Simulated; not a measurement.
# Quasi-harmonic free energies of NbC

Niobocarbide (NbC), cubic, space group Fm3̄m (No. 225). Phonons at six volumes (PBEsol) give the vibrational free energy that is added to the static energy. Triangles mark the minima; the curves are shifted so that they don't overlap.

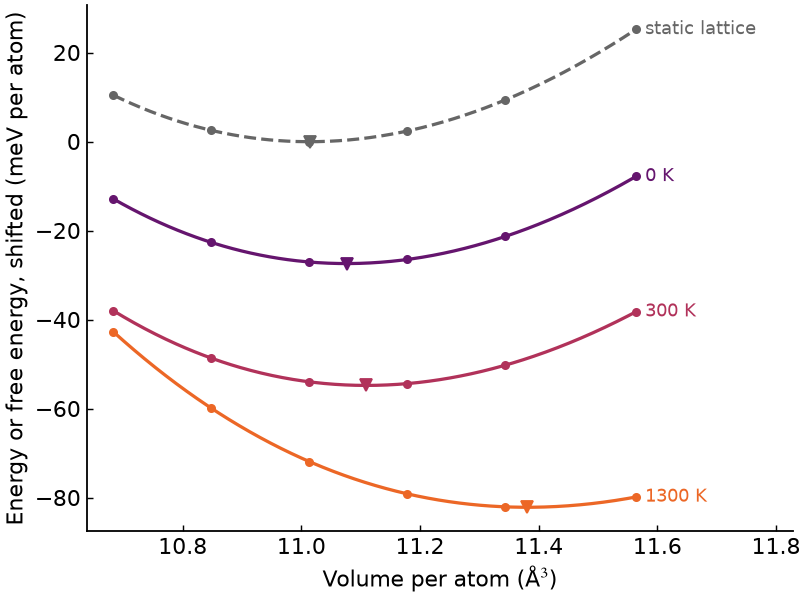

Zero-point vibrations alone move the best volume from 11.01 to 11.08 Å³ per atom, by 0.56 %. At 1300 K the minimum lies at 11.38 Å³, 2.8 % above that at 0 K. Where phonons soften on expansion, a larger volume gains entropy, and with temperature that outweighs the elastic cost.

Values given without a source come from calculations.

Run time: 3.7 min on 8 threads of Arm Neoverse N1, shared host (DFPT phonons, PBEsol, NbC, 2 atoms, k-mesh 16×16×16, cutoff 420 eV, q-mesh 4×4×4).
